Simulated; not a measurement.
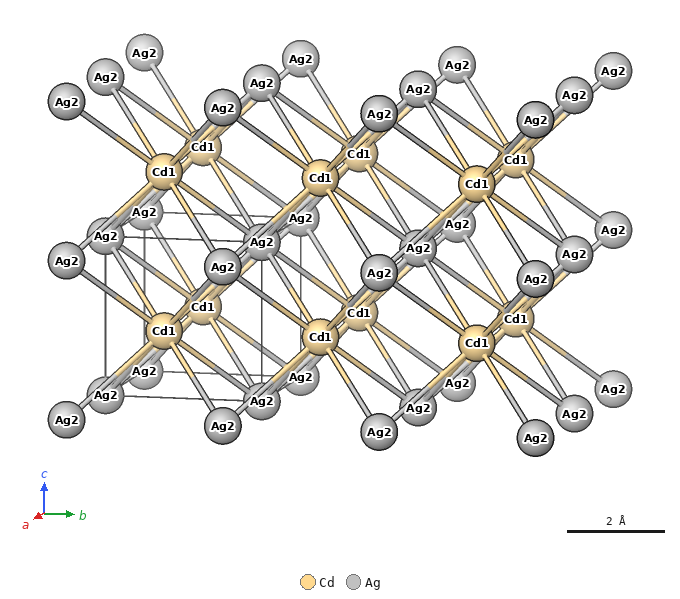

Figure 1. The structure as given in the input (ball-and-stick view of the cell of the calculation, repeated 2 × 3 × 2, seen slightly off an axis; atoms are numbered from 1 in the order of the input). An atom can appear more than once, as a periodic image.

# CdAg: single-point calculation

System: CdAg (2 atoms in the cell).
Method: DFT, r2SCAN, dispersion d4, plane waves, PAW, no spin polarisation.

The structure derives from an entry of the Crystallography Open Database. Figures and captions count atoms from 1; the log counts them from 0 in places.

**The input**
```yaml
crystal:
  lattice:
    - [3.3299988878, 0.0, 0.0]
    - [0.0, 3.3299988878, 0.0]
    - [0.0, 0.0, 3.3299988878]
  atoms:
    - { symbol: Cd, position: [0.5, 0.5, 0.5] }
    - { symbol: Ag, position: [0.0, 0.0, 0.0] }
basis:
  ecutwfc: 500
  ecutrho_ratio: 4
kpoints:
  mp_grid: { grid: [10, 10, 10] }
hamiltonian:
  xc: r2scan
  dispersion: d4
scf:
  occupations: { method: gaussian, width: 0.05 }
  n_extra_bands: 32
output:
  forces: true
  stress: true
  write_density: true
  write_potential: true
  elf: true
  volumetric_format: npy
```

Machine: 4 threads of Intel Xeon @ 2.90GHz (Ice Lake), 64 GiB of memory available, shared host.

Launched with:
```bash
dft run input.yaml --threads 4 --pin off --max-ram 9216MiB --backend cpu --events-out ev --progress --plain --runs-dir out
```

**Output**
```
scf.n_extra_bands = 32 over 20 filled bands (N_el = 39.0): the run solves 52 bands
Engine: dft, x86_64-unknown-linux-gnu
Pseudopotentials: kind: paw
Pseudopotential: Cd, paw, valence charge 20, recommended cutoff 500 eV (meta_gga), Cd.paw
Pseudopotential: Ag, paw, valence charge 19, recommended cutoff 500 eV (meta_gga), Ag.paw
Functional definition: r2SCAN
  parameter k0 = 0.174
  parameter k1 = 0.065
  parameter a1 = 4.9479
  exchange = r2scan_x(k0 = k0, k1 = k1, a1 = a1)
  correlation = r2scan_c
Crystal: 2 atoms, lattice volume = 36.926 Å³
Basis set: ecut = 500 eV, 925 PW (Γ), exchange–correlation on 100×100×100 points (64 copies of the dense FFT grid, shifted against one another)
Bands: 52, of which v1, the nominal top of the filled ones, is band 20 counted from 1 (19 counted from 0)
Symmetry: 48 space group operations
Space group: Pm-3m (ITA 221), of the structure as read, at distance tolerance 3.3e-5 Å
k-points: 56 of 1000
Non-local potential: Cd, projectors of the file, l = 0: 3, l = 1: 2, l = 2: 2, l = 3: 1
Non-local potential: Ag, projectors of the file, l = 0: 3, l = 1: 2, l = 2: 2, l = 3: 1
PAW form: soft (Blöchl's): semilocal exchange-correlation on the pseudo side does not see the compensation charge
PAW frozen core: Cd, regenerated for the run's functional (the file was generated under x = pbe(κ = 0.804, μ = 0.2195149727645171), c = pbe(β = 0.06672455060314922))
PAW frozen core: Ag, regenerated for the run's functional (the file was generated under x = pbe(κ = 0.804, μ = 0.2195149727645171), c = pbe(β = 0.06672455060314922))
PAW one-centre angular grid: Cd, 590 points (default); XC on 160 Gauss nodes
PAW one-centre angular grid: Ag, 590 points (default); XC on 160 Gauss nodes
Initial density: superposition of atomic densities (neutral atoms: chi_scale 0, normalization atom), corrected by the library's trained network
Initial wavefunctions: pseudopotential atomic-orbital guess
Functional: x = r2scan, c = r2scan; τ floored in thin density (d = 2e-4 eV/Å³)
SCF iter   1: F=—  HF=-15872.598011 eV  |F-HF|=—  |Δ(HF+E_count)|=         —  Δρ=9.21e-3  dr2=3.11e-2  dr2_τ=9.05e-3  ethr=1.77e-3  ⟨swp⟩=5.4  Hψ=11945  notcnv=0  defer=971
preconditioner: auto → Resta (q_TF=auto, 2.753 Å⁻¹)  ε∞=1.7  [insulator: Δε(μ)=0.058 eV  Ē_g=34.488 eV  σ=0.050 eV  W_gap=0.51  n_scr=18 (ndim 8)  ℏωp=29.3 eV  f_vac=0.000  D(μ)=0.64/eV (n_scr^D=0)  ε∞_Penn≈1.7]
SCF iter   2: F=—  HF=-15872.592551 eV  |F-HF|=—  |Δ(HF+E_count)|=   5.46e-3  Δρ=4.69e-3  dr2=3.07e-3  dr2_τ=9.56e-4  ethr=7.96e-5  ⟨swp⟩=2.0  Hψ=3717  notcnv=0  defer=1464
SCF iter   3: F=—  HF=-15872.592334 eV  |F-HF|=—  |Δ(HF+E_count)|=   2.17e-4  Δρ=2.03e-3  dr2=7.64e-4  dr2_τ=6.92e-5  ethr=7.88e-6  ⟨swp⟩=2.3  Hψ=2184  notcnv=0  defer=1464
SCF iter   4: F=—  HF=-15872.592210 eV  |F-HF|=—  |Δ(HF+E_count)|=   1.24e-4  Δρ=3.08e-4  dr2=2.49e-5  dr2_τ=1.43e-6  ethr=1.96e-6  ⟨swp⟩=1.9  Hψ=1614  notcnv=0  defer=1464
SCF iter   5: F=—  HF=-15872.592244 eV  |F-HF|=—  |Δ(HF+E_count)|=   3.45e-5  Δρ=6.62e-5  dr2=6.17e-7  dr2_τ=9.86e-8  ethr=6.38e-8  ⟨swp⟩=2.6  Hψ=2402  notcnv=0  defer=1464
SCF iter   6: F=-15872.592245 eV  HF=-15872.592245 eV  |F-HF|=3.48e-8  |Δ(HF+E_count)|=   8.92e-7  Δρ=1.07e-5  dr2=3.01e-8  dr2_τ=2.01e-9  ethr=2.56e-10  ⟨swp⟩=14.2  Hψ=20634  notcnv=0
SCF 1 converged in 6 iterations: F = -15872.592245 eV  dr2 = 3.01e-8
  greatest PAW one-centre occupation: 1.001 electrons in one spin orbital (limit 2), on the Cd atom at site 0 (counted from 0), in its partial waves of l = 0
```

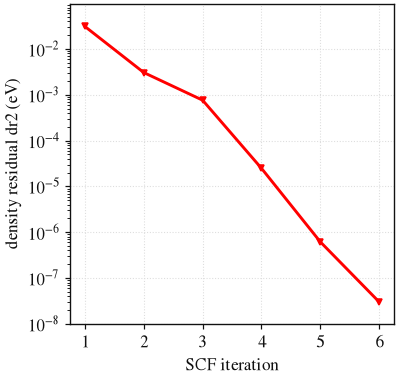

Figure 2. Convergence of the self-consistent field: density residual dr2 against the SCF iteration. The residual falls at every step.

```
SCF converged after 6 iterations
Free energy (F): -15872.592245 eV
Harris-Foulkes:  -15872.592245 eV  (|F-HF|=3.48e-8)
Internal energy: -15872.591516 eV  (E = F + TS)
E sigma→0 (E₀):  -15872.591880 eV
Entropy (-TS):   -0.000729 eV (-0.365 meV/atom)
Fermi energy:    16.846822 eV
--- Per-component energies (eV) ---
  E_band       = -648.088227
  E_kinetic    = 1033.492366
  E_local      = -4980.111529  (includes V_loc(G=0)·N_el)
  E_nonlocal   = 113.819110
  E_hartree    = 2321.925184
  E_xc         = -347.795811
  E_vxc        = -510.662286  (∫ρ·V_xc dr)
  E_paw        = -8026.366357  (= ΣΔE_a)
  E_vpaw       = -985.028844  (= ΣTr[D̂ρ^β])
  E_aug_tail   = 0.000076  (compensation charges beyond the density's cutoff)
  E_vtau       = 36.563960  (kinetic-family band-sum trace: ∫τ·v_τ [+ j·A + Jᵃ·Aᵃ] dr)
  E_ewald      = -5986.135094
  E_disp       = -0.345381  (pairwise vdW)
  E_core_change = -1.074081  (= ΣΔE_core)
  E_smearing   = -0.000729  (= −TS)
  E_closure    = 0.000000  (closes the sum)
  Σ components = -15872.592245   (vs F -15872.592245, Δ=0.00e0)
--- Forces (eV/Å), atoms counted from 1 ---
  atom   1  Cd     0.00000000    -0.00000000     0.00000000
  atom   2  Ag    -0.00000000     0.00000000    -0.00000000
  max |Σ_I F_I| component: 6.98e-29 eV/Å
--- Stress (GPa, compression-positive) ---
       -0.214442       0.000000       0.000000
        0.000000      -0.214442       0.000000
        0.000000       0.000000      -0.214442
  P = ⅓ Tr σ = -0.2144 GPa (-2.144 kbar)
--- Band table (eV; the first three rows and the last of 56) ---
  k-point 0: bands = ["-89.1515", "-78.3903", "-49.2843", "-49.2843", "-49.2843", "-40.9932", "-40.9932", "-40.9932", "6.8359", "6.8359", "7.5629", "7.5629", "7.5629", "7.7065", "11.2391", "11.2391", "12.1541", "12.1541", "12.1541", "22.1139", "22.1139", "22.1139", "26.9827", "27.8603", "27.8603", "33.7343", "33.7343", "33.7343", "38.5430", "38.5430", "38.5430", "39.5228", "39.5228", "41.8117", "41.8117", "41.8117", "42.1949", "49.5397", "49.5397", "49.5397", "49.7385", "54.0935", "54.0935", "54.0935", "56.8645", "56.8645", "56.8645", "58.5003", "58.9518", "58.9518", "58.9518", "63.2967"]
  k-point 1: bands = ["-89.1515", "-78.3902", "-49.2851", "-49.2842", "-49.2842", "-40.9947", "-40.9931", "-40.9931", "6.8567", "6.8889", "7.5501", "7.5501", "7.5743", "7.8683", "11.2177", "11.2748", "12.0825", "12.0825", "12.1384", "20.8959", "22.3947", "22.3947", "27.2946", "27.8917", "28.9859", "33.1803", "33.7439", "33.7439", "36.5018", "37.5858", "37.5858", "40.4160", "41.1941", "41.7127", "42.1933", "42.9551", "42.9551", "48.6696", "48.6696", "49.0850", "50.3418", "54.2644", "54.2644", "54.4651", "56.1164", "57.1431", "57.1431", "58.8217", "59.3595", "59.4204", "59.4204", "63.3410"]
  k-point 2: bands = ["-89.1514", "-78.3901", "-49.2872", "-49.2840", "-49.2840", "-40.9987", "-40.9929", "-40.9929", "6.9123", "7.0222", "7.5167", "7.5167", "7.6045", "8.3523", "11.1604", "11.3746", "11.9043", "11.9043", "12.0967", "18.7245", "23.1965", "23.1965", "27.4150", "27.9887", "31.7314", "32.0954", "33.2675", "33.2675", "34.0703", "36.6772", "36.6772", "41.4916", "42.1625", "42.5094", "42.6143", "44.9177", "44.9177", "46.7703", "46.7703", "48.1317", "51.1204", "54.2089", "54.2089", "55.1664", "55.5194", "57.9487", "57.9487", "58.3135", "60.5397", "60.5397", "61.3261", "63.3842"]
  k-point 55: bands = ["-89.1505", "-78.3884", "-49.2914", "-49.2914", "-49.2914", "-41.0066", "-41.0066", "-41.0066", "7.0785", "7.0785", "7.0785", "7.9631", "7.9631", "10.6760", "10.6760", "10.6760", "12.4279", "12.4279", "19.5238", "21.1146", "21.1146", "21.1146", "21.2183", "21.2183", "21.2183", "21.4918", "43.6125", "43.6125", "43.6125", "43.7570", "43.7570", "43.7570", "44.0127", "44.0127", "44.0127", "44.1570", "44.1570", "44.1570", "51.5866", "51.5866", "51.8819", "52.2526", "52.7699", "52.7699", "52.7699", "53.4219", "53.4219", "53.4219", "53.6486", "53.6486", "62.9326", "62.9326"]
```

**File rho_z.tsv**
```
# z_ang	rho[e/angstrom^3]
# format = dft-planar-average/11
# lattice	3.329998888	0.000000000	0.000000000
# lattice	0.000000000	3.329998888	0.000000000
# lattice	0.000000000	0.000000000	3.329998888
# sites	2
# site	48	1.664999444	1.664999444	1.664999444
# site	47	0.000000000	0.000000000	0.000000000
0.000000	1.752603e0
0.133200	1.651167e0
0.266400	1.384506e0
0.399600	1.043005e0
0.532800	7.233573e-1
0.666000	4.946125e-1
0.799200	3.886973e-1
0.932400	4.144343e-1
1.065600	5.755322e-1
1.198800	8.708561e-1
1.332000	1.259867e0
1.465200	1.640477e0
1.598399	1.879265e0
1.731599	1.879265e0
1.864799	1.640477e0
1.997999	1.259867e0
2.131199	8.708561e-1
2.264399	5.755322e-1
2.397599	4.144343e-1
2.530799	3.886973e-1
2.663999	4.946125e-1
2.797199	7.233573e-1
2.930399	1.043005e0
3.063599	1.384506e0
3.196799	1.651167e0
```

**File v_z.tsv**
```
# z_ang	v_es[eV]	v_tot[eV]
# format = dft-planar-average/11
# xc	r2scan
# density_cutoff_ev	2000
# datasets	Cd=:simpson_from_first_knot:soft:shift=0	Ag=:simpson_from_first_knot:soft:shift=0
# lattice	3.329998888	0.000000000	0.000000000
# lattice	0.000000000	3.329998888	0.000000000
# lattice	0.000000000	0.000000000	3.329998888
# sites	2
# site	48	1.664999444	1.664999444	1.664999444
# site	47	0.000000000	0.000000000	0.000000000
0.000000	9.096143e0	-4.611660e0
0.133200	9.272577e0	-4.187889e0
0.266400	9.784371e0	-3.314048e0
0.399600	1.056277e1	-2.107369e0
0.532800	1.146376e1	-6.202845e-1
0.666000	1.220194e1	6.589760e-1
0.799200	1.254881e1	1.293363e0
0.932400	1.250475e1	1.223471e0
1.065600	1.208564e1	4.549427e-1
1.198800	1.143974e1	-7.002851e-1
1.332000	1.079376e1	-1.878482e0
1.465200	1.026227e1	-2.731627e0
1.598399	9.954765e0	-3.425326e0
1.731599	9.954765e0	-3.425326e0
1.864799	1.026227e1	-2.731627e0
1.997999	1.079376e1	-1.878482e0
2.131199	1.143974e1	-7.002851e-1
2.264399	1.208564e1	4.549427e-1
2.397599	1.250475e1	1.223471e0
2.530799	1.254881e1	1.293363e0
2.663999	1.220194e1	6.589760e-1
2.797199	1.146376e1	-6.202845e-1
2.930399	1.056277e1	-2.107369e0
3.063599	9.784371e0	-3.314048e0
3.196799	9.272577e0	-4.187889e0
```

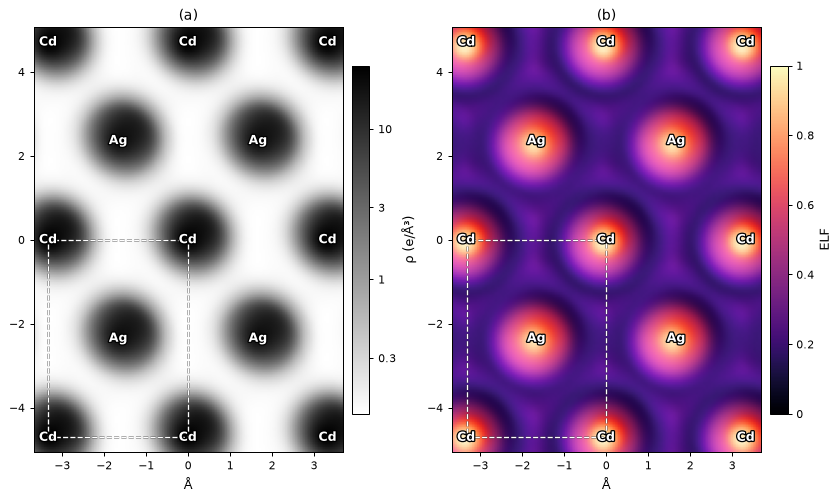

Figure 3. (a) valence electron density; (b) electron localisation function on the (101̄) plane of the conventional cell. The section cuts through Cd and Ag sites. Cd–Ag (2.88 Å): ρ at the midpoint is about 0.21 e/Å³; the ELF is about 0.20 at the midpoint; no localised pair between them. Away from the nuclei the density in this plane falls to 0.13 e/Å³ at its lowest. The strong features right at Cd and Ag lie inside the PAW spheres (semicore, d or f shells) and say nothing about bonding. In a PAW calculation such maps are meaningful between the atoms, not at the nuclei.

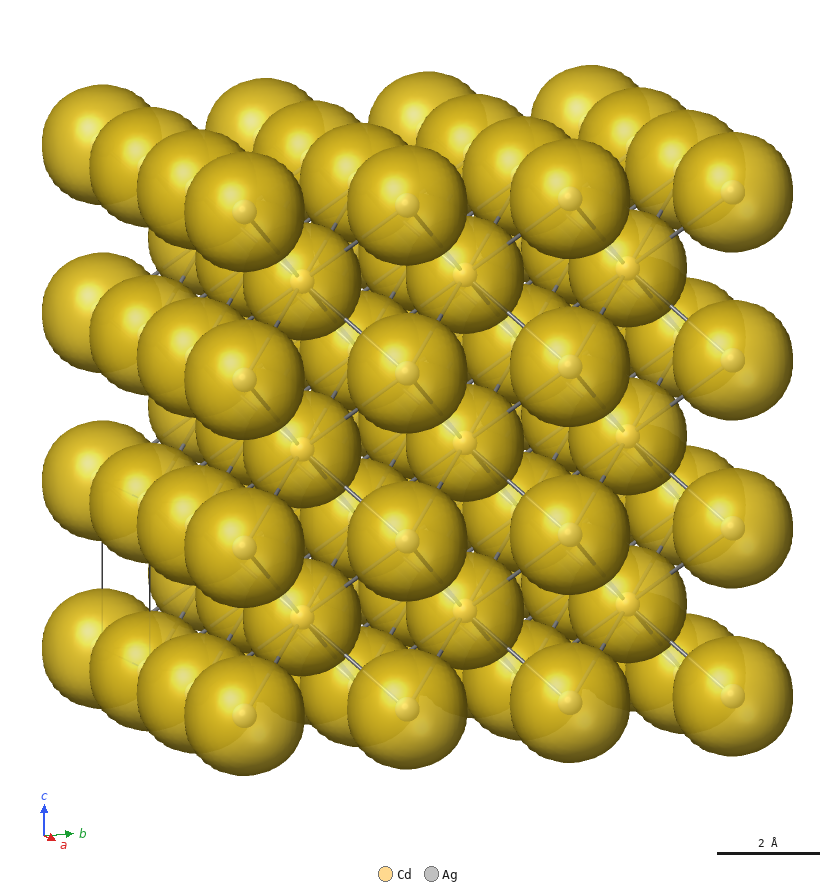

Figure 4. Isosurface of the valence charge density (pseudo) at 0.3 e/Å³ (yellow), seen slightly off an axis. Sticks mark near contacts. The outline is the cell set on symmetry axes. At this value the density breaks into separate islands; it holds about 90 % of the electrons treated as valence (semicore included). It is pinched off along the Cd–Ag (2.88 Å) contacts. On the grid the lowest density along these lines, outside the cores, is 0.21 e/Å³ (Cd–Ag, 2.88 Å).

**Key numbers**

```tsv
quantity	value
outcome	converged
space group (tolerance 0.01 Å)	Pm-3m (221)
electrons treated	39
free energy	−15872.5922 eV
Fermi energy	16.847 eV
pressure	−0.21 GPa
largest force (length of the vector)	under 0.001 eV/Å
wall time	2.8 s (CPU time 9.9 s)
peak memory	0.53 GiB
```

**Notes**

Settings chosen away from the usual ones: hamiltonian.dispersion = "d4", scf.n_extra_bands = 32.
